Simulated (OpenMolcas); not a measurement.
# Ti³⁺ among point charges: CASSCF levels and susceptibility

Aim: the splitting of the states of Ti³⁺ in the field of 6 point charges, its lowest levels with spin-orbit coupling and its magnetic susceptibility.

Method: state-averaged CASSCF, spin-orbit coupling by RASSI with atomic mean-field integrals. Code: OpenMolcas 26.06.

1 further run of the same task is left out (it didn't finish).

## Step 1: The system

```
Species                           : Ti³⁺ (titanium, Z = 22, 19 electrons)
Basis                             : ANO-RCC-VTZP [6s5p3d2f1g], 59 functions
Scalar Hamiltonian                : DKH2, point nucleus
Inactive shells                   : 1s 2s 2p 3s 3p
Active space                      : 1 electron in 5 orbitals (3d)
Some configurations of this space : 3d
Orbitals                          : optimised for each spin and parity, averaged over all roots
```

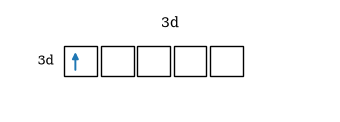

Outer shells as boxes.

The ion sits among 6 point charges of -2 e arranged as a trigonal antiprism (D3d), 1.96 Å from the ion, with a polar angle of 46.0° against the regular 54.74°. The active orbitals were held to one l.

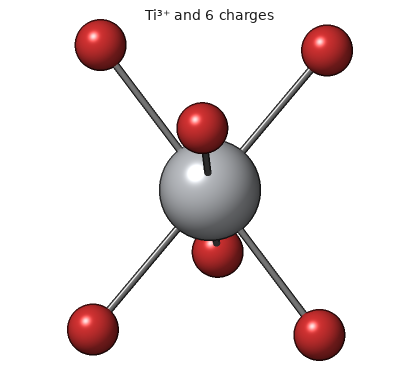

The ion and the point charges (red).

The work runs as a chain of OpenMolcas steps in one folder; each step below is one input file. Labels, J, g values, rates, χT and fits are worked out afterwards by a script from the matrices that RASSI stores. The input lists half of the charges; inversion (Group=XYZ) makes the rest.

## Step 2: One- and two-electron integrals

a.inp

```
&GATEWAY
Coord
1

Ti 0.0 0.0 0.0
Basis=ANO-RCC-VTZP
Group=XYZ
NoMove
AngMom=0.0 0.0 0.0
AMFI
XField
3 Angstrom 0
0.000000 1.409381 1.362074 -2.000000
1.220560 -0.704691 1.362074 -2.000000
1.220560 0.704691 -1.362074 -2.000000
&SEWARD
```

The program printed:

```text
Basis set label: TI.ANO-RCC...6S5P3D2F1G.

      Electronic valence basis set:
      ------------------
      Associated Effective Charge  22.000000 au
      Associated Actual Charge     22.000000 au
      Nuclear Model: Point charge

      Shell  nPrim  nBasis  Cartesian Spherical Contaminant
         s      21       6        X
         p      15       5        X
         d      10       3                 X
         f       6       2                 X
         g       4       1                 X
                  Relativistic Douglas-Kroll-Hess integrals:
                    - DKH order of Hamiltonian: 2
                    - DKH order of Properties : 0
                  Atomic mean-field integrals
```

## Step 3: Reference wave functions, doublets of even parity, 5 roots

a.inp

```
&RASSCF
FileOrb=start.orb
Symmetry=1
Spin=2
nActEl=1 0 0
Inactive=3 6
Ras2=5 0
CIRoot=5 5 1
SDav=5
CIMx=300
Iter=120 100
PrWF=0.3
OrbListing=Nothing
MaxOrb=0
SupSym
1
15 4 5 6 7 8 12 13 14 15 16 17 18 19 20 21
0
>>> COPY $Project.JobIph JOB001
```

start.orb holds the contracted functions of the basis, ordered by shell, or the orbitals of the step before.

The program printed, shortened:

```text
[...]
      Number of active orbitals                  5
[...]
      Spin quantum number                      0.5
[...]
      Active orbitals                            5   0
[...]
      Number of CSFs                             5
      Number of root(s) required                 5
[...]
 ###    WARNING: Large orbital rotation.                                     ###
 ###                                                                         ###
 ###                                                                         ###
[...]
      Natural orbitals and occupation numbers for root  1
      sym 1:   0.000000  -0.000000   0.000000   0.000000   1.000000
      Natural orbitals and occupation numbers for root  2
      sym 1:   0.000000   0.000000   0.000000   1.000000   0.000000
      Natural orbitals and occupation numbers for root  3
      sym 1:   1.000000   0.000000   0.000000   0.000000  -0.000000
::    RASSCF root number  1 Total energy:   -860.84518401
::    RASSCF root number  2 Total energy:   -860.84518399
::    RASSCF root number  3 Total energy:   -860.79433560
::    RASSCF root number  4 Total energy:   -860.78051378
::    RASSCF root number  5 Total energy:   -860.78051374
```

## Step 4: State interaction with spin-orbit coupling

a.inp

```
&RASSI
NrOfJobIphs=1 5
1 2 3 4 5
IphNames
JOB001
EJob
SpinOrbit
DIPRint=1.0
SOCoupling=1000.0
Subsets=2
Property=9
'ANGMOM' 1 'ANGMOM' 2 'ANGMOM' 3 'MLTPL  1' 1 'MLTPL  1' 2 'MLTPL  1' 3
'AMFI' 1 'AMFI' 2 'AMFI' 3
SOProperty=3
'ANGMOM' 1 'ANGMOM' 2 'ANGMOM' 3
```

The program printed, shortened:

```text
SPIN-FREE ENERGIES:
  (Shifted by EMIN (a.u.) =       -860.8451840058)
 SF State       Relative EMIN(au)   Rel lowest level(eV)    D:o, cm**(-1)      L_eff
     1             0.0000000000        0.0000000000              0.0000         2.0
     2             0.0000000202        0.0000005494              0.0044         2.0
     3             0.0508484072        1.3836556483          11159.9354         2.0
     4             0.0646702223        1.7597663986          14193.4732         2.0
     5             0.0646702696        1.7597676836          14193.4836         2.0
     Dipole printing threshold changed to   1.00000000E+00
Eigenvalues of complex Hamiltonian:
   -----------------------------------
  (Shifted by EMIN (a.u.) =       -860.8451840058)
 SO State       Relative EMIN(au)   Rel lowest level(eV)    D:o, cm**(-1)     J-value
     1            -0.0005767151        0.0000000000              0.0000         1.2
     2            -0.0005767151        0.0000000000              0.0000         1.2
     3             0.0005676183        0.0311388983            251.1522         1.2
     4             0.0005676183        0.0311388983            251.1522         1.2
     5             0.0507996521        1.3980221730          11275.8093         2.0
     6             0.0507996521        1.3980221730          11275.8093         2.0
     7             0.0644315219        1.7689642455          14267.6588         1.9
     8             0.0644315219        1.7689642455          14267.6588         1.9
     9             0.0649668421        1.7835310506          14385.1481         1.9
    10             0.0649668421        1.7835310506          14385.1481         1.9
Weights of the five most important spin-orbit-free states for each spin-orbit state.
[...]
```

These steps took 2.6 s in all on 1 thread, shared host.

Spin-free states, with their symmetry labels:

```tsv
state	degeneracy	E (cm-1)	free-ion L (%)
2E	2	0	D (100)
2A1	1	11160	D (100)
2E	2	14193	D (100)
```

With spin-orbit coupling:

```json
{"E (cm-1)": "0.0", "Degeneracy": "2", "Label": "E3/2", "2S+1": "2", "g": "0.00 0.00 1.66"}
{"E (cm-1)": "251.2", "Degeneracy": "2", "Label": "E1/2", "2S+1": "2", "g": "0.00 0.00 5.64"}
{"E (cm-1)": "11276", "Degeneracy": "2", "Label": "E1/2", "2S+1": "2", "g": "1.71 1.71 1.99"}
{"E (cm-1)": "14268", "Degeneracy": "2", "Label": "E1/2", "2S+1": "2", "g": "0.29 0.29 0.36"}
{"E (cm-1)": "14385", "Degeneracy": "2", "Label": "E3/2", "2S+1": "2", "g": "0.00 0.00 3.66"}
```

Principal g values are given for doublets only; a zero marks a field direction without first-order Zeeman splitting.

Powder χT (cm³ K/mol): 0.09 at 2 K, 0.09 at 5 K, 0.10 at 10 K, 0.11 at 20 K, 0.16 at 50 K, 0.24 at 100 K, 0.34 at 150 K, 0.41 at 200 K, 0.48 at 250 K, 0.52 at 300 K.

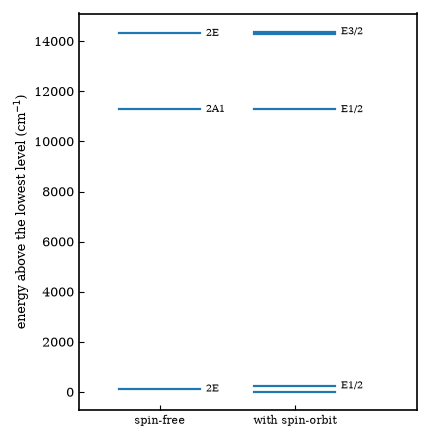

The states in the field without (left) and with (right) spin-orbit coupling.

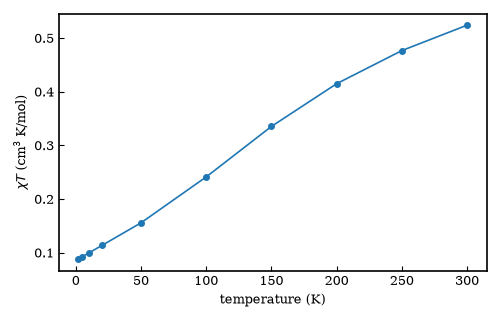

χT against temperature.

## Step 5: Results

| quantity | value |
| --- | --- |
| method | CASSCF |
| spin-free ground state | 2E, 2-fold in its orbital part |
| first state of the same spin within the active space | 2A1 at 11200 cm⁻¹ |
| lowest level | 2-fold E3/2, g = 0.00, 0.00, 1.66 |
| next level | 251.2 cm⁻¹ |
| χT at 300 K | 0.52 cm³ K/mol |
| effective moment at 300 K | 2.05 μB |

In words: The spin-free ground state (2E) comes to 100 % from free-ion D terms and keeps the highest spin of the shell. χT at 300 K is 0.52, against 0.38 cm³ K/mol for the spin alone, so orbital moment adds to it. The field of point charges can differ much from that of real complexes. Point charges carry no covalency, so the field is a model and not that of real ligands.
